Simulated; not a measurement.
## VOF2 (model structure) sheet: optical absorption

Wanted: the polarisability per area and the absorbance of a VOF2 (model structure) sheet. The structure is a model built here, which may or may not match a known phase.

Program: an electronic-structure code. Level of theory: DFT, PBE+U, plane-wave PAW, default files, scalar-relativistic, independent-particle optical response without local fields. Results are calculated unless marked as measured.

### Step 1. Set-up

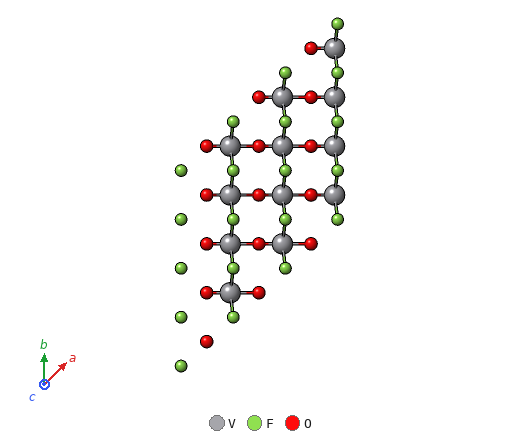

The starting structure, seen from above (vanadium grey, fluorine green, oxygen red). 3×4×1 cells are drawn. Bonds to atoms that aren't drawn are left out. Some periodic images of atoms are drawn too.

The cell holds 4 atoms: 1 V, 2 F and 1 O. Its edges and angles: a = 4.143 Å, b = 2.832 Å, c = 29.152 Å, α = 90.0°, β = 90.0°, γ = 46.9°. All Cl replaced by F in a single layer of VCl2O. Vacuum lies along c. The height across the vacuum is the one that the program set for its solve, not the one typed.

### Step 2. Relaxation

The structure was built or cut out here, so it is relaxed before any spectrum is computed.

This step: DFT, PBE+U, plane-wave PAW, default files, scalar-relativistic, relaxation.

The input, input.yaml:

```yaml
crystal:
  lattice:
    - [4.1428431, 0.0, 0.0]
    - [1.93628, 2.06700846, 0.0]
    - [0.0, 0.0, 19.3096772]
  atoms:
    - { symbol: V, position: [0.94254375, 0.55745625, 0.5], spin: 2.0 }
    - { symbol: F, position: [0.0, 0.0, 0.43071067] }
    - { symbol: F, position: [0.0, 0.0, 0.56928933] }
    - { symbol: O, position: [0.490959, 0.009041, 0.5] }
  periodic: [true, true, false]
magnetization:
  spin_polarized: true
kpoints:
  mp_grid: { grid: [13, 13, 1] }
scf:
  occupations: { method: fermi_dirac, width: 0.05 }
hamiltonian:
  xc: pbe
  pseudopotentials: { kind: paw }
  hubbard: [{ species: V, l: d, u_eff: 3.25 }]
output:
  forces: true
  stress: true
relax:
  f_tol: 0.02
  max_steps: 50
  cell: {}
```

On the command line:

```
$ dft run input.yaml --threads 4 --pin off --max-ram 8192MiB --backend cpu --events-out ev --progress --plain --runs-dir out
```

Numbers of over 12 decimals in the logs are rounded to 6 here.

Output:

```text
Warning: crystal.periodic: the lattice vector that does not repeat stood 0.000° off the slab's normal, 19.310 Å along it as the deck builds it. The run solves the slab on a vector along the normal, 29.152 Å long, with every atom where it was (on the deck's vector they left 16.63 Å outside them, and the widest stretch free of ions among them is 1.34 Å). A fractional position that the run reports is one of the run's ce [...]
crystal.periodic: the lattice vector that does not repeat stood 0.000° off the slab's normal, 19.310 Å along it as the deck builds it. The run solves the slab on a vector along the normal, 29.152 Å long, with every atom where it was (on the deck's vector they left 16.63 Å outside them, and the widest stretch free of ions among them is 1.34 Å). A fractional position that the run reports is one of the run's cell, which [...]
V: projections on atomic orbitals take those of the free atom [Ne] 3s2 3p6 3d3 4s2, of charge +0.00 (hamiltonian.pseudopotentials.projection_atoms); the dataset's partial waves leave at most 5.8e-7 of an orbital's norm unspanned inside its sphere
F: projections on atomic orbitals take those of the free atom [He] 2s2 2p5, of charge +0.00 (hamiltonian.pseudopotentials.projection_atoms); the dataset's partial waves leave at most 1.6e-8 of an orbital's norm unspanned inside its sphere
O: projections on atomic orbitals take those of the free atom [He] 2s2 2p4, of charge +0.00 (hamiltonian.pseudopotentials.projection_atoms); the dataset's partial waves leave at most 1.9e-8 of an orbital's norm unspanned inside its sphere
Engine: dft, x86_64-unknown-linux-gnu
Pseudopotentials: kind: paw
Pseudopotential: V, paw, valence charge 13, recommended cutoff 420 eV (normal), V.paw
Pseudopotential: F, paw, valence charge 7, recommended cutoff 420 eV (normal), F.paw
Pseudopotential: O, paw, valence charge 6, recommended cutoff 420 eV (normal), O.paw
Functional definition: PBE
  parameter kappa = 0.804
  parameter beta = 0.066725
  exchange = pbe_x(kappa = kappa, mu = beta*pi^2/3)
  correlation = pbe_c(beta = beta)
Crystal: 4 atoms, lattice volume = 249.636 Å³
Basis set: ecut = 420 eV, 4819 PW (Γ), exchange–correlation on 60×40×400 points (8 copies of the dense FFT grid, shifted against one another)
Bands: 22, of which v1, the nominal top of the filled ones, is band 17 counted from 1 (16 counted from 0)
Symmetry: 4 space group operations
Space group: Pmm2 (ITA 25), of the structure as read, at distance tolerance 6.3e-5 Å
Magnetic group: BNS 25.57 (UNI 155), of the structure as read, at distance tolerance 6.3e-5 Å
k-points: 49 of 169 (time reversal used)
Non-local potential: V, projectors of the file, l = 0: 3, l = 1: 2, l = 2: 3, l = 3: 1
Non-local potential: F, projectors of the file, l = 0: 2, l = 1: 2, l = 2: 1
Non-local potential: O, projectors of the file, l = 0: 2, l = 1: 2, l = 2: 1
PAW form: soft (Blöchl's): semilocal exchange-correlation on the pseudo side does not see the compensation charge
PAW one-centre angular grid: V, 590 points (default); XC on 64 Gauss nodes
PAW one-centre angular grid: F, 110 points (default); XC on 64 Gauss nodes
PAW one-centre angular grid: O, 110 points (default); XC on 64 Gauss nodes
Initial density: superposition of atomic densities (neutral atoms: chi_scale 0, normalization atom)
Starting moments: Σ|m| = 2 μB on 1 of 4 sites
Initial wavefunctions: pseudopotential atomic-orbital guess
Functional: x = pbe(κ = 0.804, μ = 0.219515), c = pbe(β = 0.066725)
SCF iter   1: F=—  HF=-5094.070451 eV  |F-HF|=—  |Δ(HF+E_count)|=         —  Δρ=4.85e-2 (↑4.85e-2 ↓4.43e-2)  dr2=1.50e1  dr2_m=5.39e-1  M=1.000 μB ∫|m|=1.248 μB  β_m=0.30  ethr=3.10e-3  ⟨swp⟩=12.1  Hψ=16466  notcnv=0
preconditioner: auto → none  [metal: Δε(μ)=0.020 eV  Ē_g=16.199 eV  σ=0.050 eV  W_gap=0.10  n_scr=18 (ndim 8)  ℏωp=11.8 eV  f_vac=0.809  D(μ)=0.95/eV (n_scr^D=6)  sad-step TF]
SCF iter   2: F=—  HF=-5090.628819 eV  |F-HF|=—  |Δ(HF+E_count)|=    3.44e0  Δρ=1.95e-2 (↑1.61e-2 ↓1.95e-2)  dr2=1.65e0  dr2_m=2.18e-1  M=1.000 μB ∫|m|=1.343 μB  β_m=0.30  ethr=3.10e-3  ⟨swp⟩=3.9  Hψ=6556  notcnv=0  defer=76
SCF iter   3: F=—  HF=-5090.449107 eV  |F-HF|=—  |Δ(HF+E_count)|=   1.80e-1  Δρ=1.16e-2 (↑1.16e-2 ↓1.13e-2)  dr2=2.66e-1  dr2_m=1.52e-1  M=1.000 μB ∫|m|=1.380 μB  β_m=0.30  ethr=3.10e-3  ⟨swp⟩=3.2  Hψ=5132  notcnv=0  defer=83
SCF iter   4: F=—  HF=-5090.666427 eV  |F-HF|=—  |Δ(HF+E_count)|=   2.17e-1  Δρ=1.04e-2 (↑1.04e-2 ↓5.95e-3)  dr2=8.97e-2  dr2_m=1.17e-1  M=1.000 μB ∫|m|=1.329 μB  β_m=0.30  ethr=8.05e-4  ⟨swp⟩=3.0  Hψ=5213  notcnv=0  defer=90
SCF iter   5: F=—  HF=-5090.844707 eV  |F-HF|=—  |Δ(HF+E_count)|=   1.78e-1  Δρ=7.85e-3 (↑7.85e-3 ↓4.74e-3)  dr2=2.60e-2  dr2_m=7.45e-2  M=1.000 μB ∫|m|=1.313 μB  β_m=0.30  ethr=2.72e-4  ⟨swp⟩=3.2  Hψ=4711  notcnv=0  defer=90
SCF iter   6: F=—  HF=-5090.962852 eV  |F-HF|=—  |Δ(HF+E_count)|=   1.18e-1  Δρ=4.43e-3 (↑4.43e-3 ↓4.35e-3)  dr2=1.12e-3  dr2_m=4.31e-2  M=1.000 μB ∫|m|=1.271 μB  β_m=0.30  ethr=7.89e-5  ⟨swp⟩=3.3  Hψ=5156  notcnv=0  defer=91
SCF iter   7: F=—  HF=-5091.029151 eV  |F-HF|=—  |Δ(HF+E_count)|=   6.63e-2  Δρ=3.60e-3 (↑3.60e-3 ↓3.20e-3)  dr2=4.04e-4  dr2_m=2.61e-2  M=1.000 μB ∫|m|=1.240 μB  β_m=0.30  ethr=3.40e-6  ⟨swp⟩=3.3  Hψ=5529  notcnv=0  defer=91
SCF iter   8: F=—  HF=-5091.064661 eV  |F-HF|=—  |Δ(HF+E_count)|=   3.55e-2  Δρ=2.78e-3 (↑2.49e-3 ↓2.78e-3)  dr2=2.56e-4  dr2_m=1.59e-2  M=1.000 μB ∫|m|=1.216 μB  β_m=0.30  ethr=1.22e-6  ⟨swp⟩=3.0  Hψ=5146  notcnv=0  defer=95
Mixer restart at iter 8: flushing history
spin-set hold released at iteration 8 (site moments contracting): the magnetisation degrees of freedom join the quasi-Newton model from the next iteration; the mixer history was flushed
SCF iter   9: F=—  HF=-5091.084108 eV  |F-HF|=—  |Δ(HF+E_count)|=   1.94e-2  Δρ=2.18e-3 (↑2.18e-3 ↓2.06e-3)  dr2=1.45e-4  dr2_m=1.03e-2  M=1.000 μB ∫|m|=1.196 μB  β_m=0.65  ethr=7.77e-7  ⟨swp⟩=2.8  Hψ=4228  notcnv=0  defer=95
SCF iter  10: F=—  HF=-5091.113336 eV  |F-HF|=—  |Δ(HF+E_count)|=   2.92e-2  Δρ=2.03e-3 (↑1.12e-3 ↓2.03e-3)  dr2=2.20e-2  dr2_m=5.75e-4  M=1.000 μB ∫|m|=1.143 μB  β_m=0.49  ethr=4.38e-7  ⟨swp⟩=5.2  Hψ=7324  notcnv=0  defer=95
Mixer restart at iter 10: flushing history
SCF iter  11: F=—  HF=-5090.340210 eV  |F-HF|=—  |Δ(HF+E_count)|=         —  Δρ=1.15e-3 (↑1.15e-3 ↓7.80e-4)  dr2=2.11e-3  dr2_m=8.79e-4  M=1.000 μB ∫|m|=1.130 μB  β_m=1.00  ethr=4.38e-7  ⟨swp⟩=5.2  Hψ=7590  notcnv=0  defer=96
Mixer restart at iter 11: flushing history
[...]
- { symbol: F, position: [-0.00101033, 0.00101033, 0.373628] }
    - { symbol: O, position: [0.501953, -0.00195303, 0.331192] }
--- Search for a lower minimum behind the relaxation: the rows below count on from the relaxation's ---
SCF iter   1: F=—  HF=-5099.233152 eV  |F-HF|=—  |Δ(HF+E_count)|=         —  Δρ=4.61e-2 (↑4.61e-2 ↓3.40e-2)  dr2=1.84e1  dr2_m=8.91e-1  M=1.000 μB ∫|m|=1.293 μB  β_m=0.30  ethr=3.10e-3  ⟨swp⟩=9.2  Hψ=13244  notcnv=0
preconditioner: auto → none  [metal: Δε(μ)=0.012 eV  Ē_g=10.576 eV  σ=0.050 eV  W_gap=0.06  n_scr=30 (ndim 8)  ℏωp=8.8 eV  f_vac=0.816  D(μ)=2.74/eV (n_scr^D=10)  sad-step TF]
SCF iter   2: F=—  HF=-5095.857852 eV  |F-HF|=—  |Δ(HF+E_count)|=    3.38e0  Δρ=1.57e-2 (↑1.57e-2 ↓1.32e-2)  dr2=7.80e-1  dr2_m=3.40e-1  M=1.000 μB ∫|m|=1.734 μB  β_m=0.30  ethr=3.10e-3  ⟨swp⟩=4.0  Hψ=6168  notcnv=0  defer=49
preconditioner: auto → Resta (q_TF=auto, 1.853 Å⁻¹)  ε∞=1.7  [insulator: Δε(μ)=0.778 eV  Ē_g=12.538 eV  σ=0.050 eV  W_gap=1.00  n_scr=30 (ndim 8)  ℏωp=10.1 eV  f_vac=0.817  D(μ)=0.00/eV (n_scr^D=0)  ε∞_Penn≈1.7  vacuum switching on, ρ_ref=1.1e-2 e/Å³]
spin=Collinear: Resta preconditioning applied to the charge; magnetization (m = ρ↑ − ρ↓) channel mixes plain (no charge-response kernel on spin).
SCF iter   3: F=—  HF=-5096.069653 eV  |F-HF|=—  |Δ(HF+E_count)|=   2.12e-1  Δρ=1.11e-2 (↑1.11e-2 ↓9.15e-3)  dr2=2.72e-1  dr2_m=1.82e-1  M=1.000 μB ∫|m|=1.681 μB  β_m=0.30  ethr=2.36e-3  ⟨swp⟩=3.1  Hψ=4414  notcnv=0  defer=60
SCF iter   4: F=—  HF=-5096.213510 eV  |F-HF|=—  |Δ(HF+E_count)|=   1.44e-1  Δρ=6.86e-3 (↑6.86e-3 ↓5.85e-3)  dr2=3.82e-2  dr2_m=9.99e-2  M=1.000 μB ∫|m|=1.648 μB  β_m=0.30  ethr=8.23e-4  ⟨swp⟩=3.0  Hψ=4449  notcnv=0  defer=69
SCF iter   5: F=—  HF=-5096.316320 eV  |F-HF|=—  |Δ(HF+E_count)|=   1.03e-1  Δρ=4.71e-3 (↑4.71e-3 ↓4.15e-3)  dr2=5.27e-3  dr2_m=5.87e-2  M=1.000 μB ∫|m|=1.599 μB  β_m=0.30  ethr=1.16e-4  ⟨swp⟩=2.9  Hψ=4491  notcnv=0  defer=69
SCF iter   6: F=—  HF=-5096.371242 eV  |F-HF|=—  |Δ(HF+E_count)|=   5.49e-2  Δρ=3.65e-3 (↑2.88e-3 ↓3.65e-3)  dr2=7.60e-3  dr2_m=3.16e-2  M=1.000 μB ∫|m|=1.579 μB  β_m=0.30  ethr=1.60e-5  ⟨swp⟩=2.9  Hψ=5148  notcnv=0  defer=77
SCF iter   7: F=—  HF=-5096.399127 eV  |F-HF|=—  |Δ(HF+E_count)|=   2.79e-2  Δρ=2.58e-3 (↑2.57e-3 ↓2.58e-3)  dr2=2.27e-4  dr2_m=2.03e-2  M=1.000 μB ∫|m|=1.539 μB  β_m=0.30  ethr=1.60e-5  ⟨swp⟩=2.5  Hψ=3826  notcnv=0  defer=77
Mixer restart at iter 7: flushing history
spin-set hold released at iteration 7 (site moments contracting): the magnetisation degrees of freedom join the quasi-Newton model from the next iteration; the mixer history was flushed
SCF iter   8: F=—  HF=-5096.415178 eV  |F-HF|=—  |Δ(HF+E_count)|=   1.61e-2  Δρ=2.04e-3 (↑2.03e-3 ↓2.04e-3)  dr2=1.00e-4  dr2_m=1.27e-2  M=1.000 μB ∫|m|=1.514 μB  β_m=0.65  ethr=6.88e-7  ⟨swp⟩=3.0  Hψ=4232  notcnv=0  defer=77
SCF iter   9: F=—  HF=-5096.437018 eV  |F-HF|=—  |Δ(HF+E_count)|=   2.18e-2  Δρ=9.80e-4 (↑9.80e-4 ↓4.25e-4)  dr2=1.19e-3  dr2_m=1.51e-3  M=1.000 μB ∫|m|=1.407 μB  β_m=0.82  ethr=3.04e-7  ⟨swp⟩=3.8  Hψ=6165  notcnv=0  defer=78
SCF iter  10: F=—  HF=-5096.439329 eV  |F-HF|=—  |Δ(HF+E_count)|=   2.31e-3  Δρ=1.16e-3 (↑6.61e-4 ↓1.16e-3)  dr2=1.16e-2  dr2_m=2.30e-4  M=1.000 μB ∫|m|=1.395 μB  β_m=0.65  ethr=3.04e-7  ⟨swp⟩=3.6  Hψ=5686  notcnv=0  defer=78  recentre
SCF iter  11: F=—  HF=-5096.438243 eV  |F-HF|=—  |Δ(HF+E_count)|=   1.09e-3  Δρ=2.30e-4 (↑2.30e-4 ↓1.06e-4)  dr2=1.33e-4  dr2_m=6.82e-5  M=1.000 μB ∫|m|=1.358 μB  β_m=0.70  ethr=3.04e-7  ⟨swp⟩=3.3  Hψ=5447  notcnv=0  defer=78
SCF iter  12: F=—  HF=-5096.438296 eV  |F-HF|=—  |Δ(HF+E_count)|=   5.31e-5  Δρ=8.60e-5 (↑5.64e-5 ↓8.60e-5)  dr2=1.24e-5  dr2_m=1.12e-5  M=1.000 μB ∫|m|=1.350 μB  β_m=0.76  ethr=3.04e-7  ⟨swp⟩=2.6  Hψ=3905  notcnv=0  defer=78
SCF iter  13: F=—  HF=-5096.438310 eV  |F-HF|=—  |Δ(HF+E_count)|=   1.42e-5  Δρ=7.18e-5 (↑7.18e-5 ↓3.17e-5)  dr2=2.01e-5  dr2_m=2.93e-6  M=1.000 μB ∫|m|=1.347 μB  β_m=0.69  ethr=3.76e-8  ⟨swp⟩=2.9  Hψ=4114  notcnv=0  defer=78
SCF iter  14: F=—  HF=-5096.438309 eV  |F-HF|=—  |Δ(HF+E_count)|=   8.58e-7  Δρ=2.48e-5 (↑1.29e-5 ↓2.48e-5)  dr2=2.91e-6  dr2_m=4.19e-7  M=1.000 μB ∫|m|=1.345 μB  β_m=0.61  ethr=3.76e-8  ⟨swp⟩=2.4  Hψ=3499  notcnv=0  defer=78
iter 15 did not close the SCF: its close was put off for a magnetic moment that had not settled (scf_convergence_deferred on its scf_iter line)
SCF iter  15: F=-5096.438309 eV  HF=-5096.438309 eV  |F-HF|=6.03e-9  |Δ(HF+E_count)|=   2.93e-7  Δρ=4.50e-6 (↑4.25e-6 ↓4.50e-6)  dr2=4.78e-8  dr2_m=4.92e-8  M=1.000 μB ∫|m|=1.345 μB  β_m=0.80  ethr=3.03e-10  ⟨swp⟩=2.9  Hψ=8250  notcnv=0
SCF iter  16: F=-5096.438309 eV  HF=-5096.438309 eV  |F-HF|=5.59e-10  |Δ(HF+E_count)|=   4.18e-8  Δρ=7.92e-7 (↑5.98e-7 ↓7.92e-7)  dr2=1.54e-9  dr2_m=8.92e-10  M=1.000 μB ∫|m|=1.345 μB  ethr=1.45e-10  ⟨swp⟩=1.8  Hψ=6939  notcnv=0
SCF 1 converged in 16 iterations: F = -5096.438309 eV  dr2 = 1.54e-9
a single-point calculation of the run's input, under the relaxation's own `scf.mixing.negative_modes` where the relaxation goes by `scf.lower_state_search: light` itself or types `scf.max_iter`, was made at the relaxed geometry, from the atoms, in 16 SCF iterations in all. It converged +0.0 meV from the relaxation's final energy, with moments (0.76, 0.00, 0.00, -0.12 Bohr magnetons, atom by atom), which does not count as lower, and the relaxation's result stands. No further magnetic order was relaxed to its end, and one can end lower (see `relax.adjacent_minimum`).
SCF converged after 8 iterations
Magnetization: 1.0000 μB (17.0000 up, 16.0000 down)
Absolute magnetization: 1.3459 μB (∫|ρ↑−ρ↓|, with the PAW one-centre terms)
Spin contamination: 0.0210 ħ² per cell (⟨S²⟩ above its minimum at these occupations)
Per-site moments (μB) at R_I (Å): [(0.755885, 0.672505), (0.0023284, 0.816865), (0.0023284, 0.816865), (-0.121897, 0.672505)]
Free energy (F): -5096.438309 eV
Harris-Foulkes:  -5096.438309 eV  (|F-HF|=7.20e-10)
Internal energy: -5096.438309 eV  (E = F + TS)
E sigma→0 (E₀):  -5096.438309 eV
Fermi energy:    -7.002465 eV
--- Per-component energies (eV) ---
  E_band       = -802.826127
  E_kinetic    = 918.823647
  E_local      = -56408.603390  (includes V_loc(G=0)·N_el)
  E_nonlocal   = 145.424587
  E_hartree    = 27681.356205
  E_xc         = -361.643566
  E_vxc        = -460.976210  (∫ρ·V_xc dr)
  E_hubbard    = 2.548643  (on-site DFT+U / exact-exchange correction)
  E_vhub       = 0.046339  (the Hubbard potential's part of the band-sum identity)
  E_paw        = -1668.774127  (= ΣΔE_a)
  E_vpaw       = -360.260206  (= ΣTr[D̂ρ^β])
  E_aug_tail   = 0.006812  (compensation charges beyond the density's cutoff)
  E_ewald      = 24594.422880
  E_smearing   = -0.000000  (= −TS)
  E_closure    = -0.000000  (closes the sum)
  Σ components = -5096.438309   (vs F -5096.438309, Δ=0.00e0)
--- Forces (eV/Å), atoms counted from 1 ---
  atom   1  V     -0.00244133     0.00228692     0.00000000
  atom   2  F     -0.00018248     0.00017094    -0.00001915
  atom   3  F     -0.00018248     0.00017094     0.00001915
  atom   4  O      0.00280601    -0.00262854     0.00000000
  max |Σ_I F_I| component: 2.89e-7 eV/Å
--- 2D stress c σ (N/m, compression-positive) ---
        0.012343      -0.017967       0.000000
       -0.017967       0.009994      -0.000000
        0.000000      -0.000000       0.000000
  P = ½ c Tr σ = 0.0112 N/m
--- Relaxed structure (18 steps of the walk, 17 accepted, 3 SCFs on fresh bases) ---
  F+E_penalty+E_count = -5096.43830912 eV   max|allowed force component| = 2.806e-3 eV/Å   (the final SCF, on the basis selected at the relaxed cell)
  cell:  # Å, volume = 336.1640 Å³
    - [4.843771, -0.354269, 0]
    - [2.087122, 2.228035, 0]
    - [0, 0, 29.151818]
  atoms:
    - { symbol: V, position: [0.933570, 0.566430, 0.331192] }
    - { symbol: F, position: [-0.00101033, 0.00101033, 0.288756] }
    - { symbol: F, position: [-0.00101033, 0.00101033, 0.373628] }
    - { symbol: O, position: [0.501953, -0.00195303, 0.331192] }
```

Elapsed: 3.7 min, on 4 threads of Intel Xeon 6975P-C (Granite Rapids), shared host; peak memory 1.3 GiB.

With the open boundary the program solves in a cell lengthened to 29.2 Å along the normal; volumes below are of that cell.

The steps of the relaxation:

| step | energy less that of the first step (eV) | largest force component (eV/Å) | volume (Å³) |
| --- | --- | --- | --- |
| 1 | 0.0000 | 10.3350 | 249.64 |
| 2 | -2.7005 | 4.5603 | 264.02 |
| 3 | -4.1397 | 1.6479 | 279.99 |
| 4 | -4.7700 | 0.2779 | 301.03 |
| 5 | -4.8114 | 0.2339 | 304.79 |
| 6 | -4.8127 | 0.6683 | 312.18 |
| 7 | -4.8355 | 0.0374 | 309.35 |
| 8 | -4.8363 | 0.0201 | 309.79 |
| 9 | -4.8363 | 0.0036 | 309.86 |
| 10* | -5.1750 | 0.1049 | 309.86 |
| 11 | -5.2775 | 0.1128 | 323.88 |
| 12 | -5.2933 | 0.1084 | 331.25 |
| 13 | -5.2925 | 0.0557 | 334.20 |
| 14 | -5.1210 | 1.3313 | 334.29 |
| 15 | -5.2939 | 0.0574 | 333.60 |
| 16 | -5.2944 | 0.0055 | 333.36 |
| 17 | -5.2938 | 0.0085 | 333.83 |
| 18* | -5.3277 | 0.0085 | 333.83 |
| 19 | -5.3273 | 0.0280 | 336.12 |
| 20 | -5.3272 | 0.0026 | 336.16 |
| 21* | -5.3291 | 0.0028 | 336.16 |
| 21* | -5.3291 | 0.0028 | 336.16 |

Relaxation steps marked * repeat the geometry before them on a plane-wave basis chosen anew for their cell, so energy and pressure can jump there. Relaxation step 14 was tried and not accepted.

The run keeps the 4 symmetry operations that it works with, so distortions that break them were not tested.

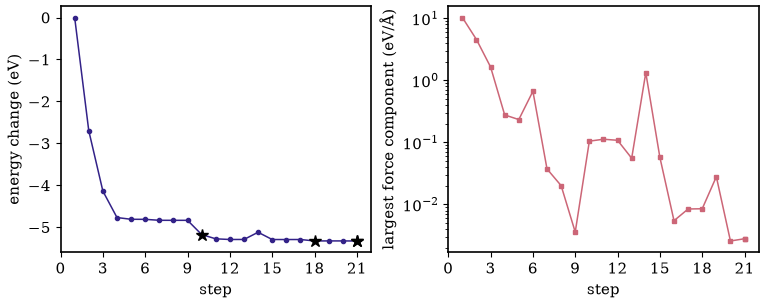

Energy and largest force along the relaxation. Stars mark steps on a basis chosen anew.

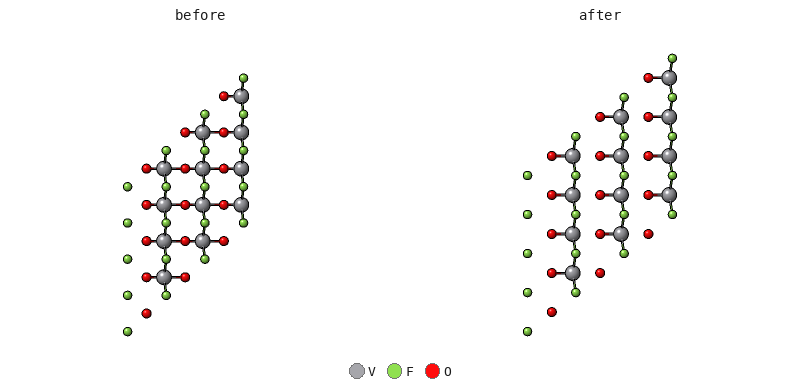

Before and after, at one scale. Bonds to atoms that aren't drawn are left out.

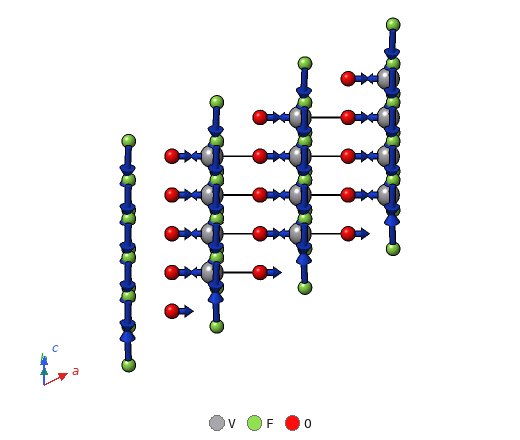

Displacements in the relaxation, exaggerated, measured against the changing cell; the longest in the cell stands for 0.10 Å. Bonds to atoms that aren't drawn are left out. 3×4×1 cells are drawn. Some periodic images of atoms are drawn too.

| cell as run | before | after | change |
| --- | --- | --- | --- |
| a (Å) | 4.143 | 4.857 | +17.2 % |
| b (Å) | 2.832 | 3.053 | +7.8 % |
| γ (°) | 46.87 | 51.05 | +8.9 % |

The atoms that moved most (Å, along periodic axes as changes of fractional coordinates times the final cell, across vacuum about the mean position):

| atom | dx | dy | dz | length |
| --- | --- | --- | --- | --- |
| F2 | -0.003 | 0.003 | 0.101 | 0.101 |
| F3 | -0.003 | 0.003 | -0.101 | 0.101 |
| O4 | 0.030 | -0.028 | 0.000 | 0.042 |
| V1 | -0.025 | 0.023 | 0.000 | 0.034 |

Final coordinates:

```xyz
4
Lattice="4.8438 -0.3543 0.0000 2.0871 2.2280 0.0000 0.0000 0.0000 29.1518" Properties=species:S:1:pos:R:3
V     5.7042    0.9313    9.6548
F    -0.0028    0.0026    8.4177
F    -0.0028    0.0026   10.8919
O     2.4273   -0.1822    9.6548
```

The relaxation ends with a largest force component of 0.0028 eV/Å.

(Part 1 of 2 ends here.)

[Logs are printed without paths, hosts, clocks, repeated set-up lines and the standing remarks that a program may print on its own settings, such as how far it seeks lower states.]

[Hosts, paths, dates, database ids (printed as entryN), source tags and the programs' standing remarks are cut or masked in the printed files.]
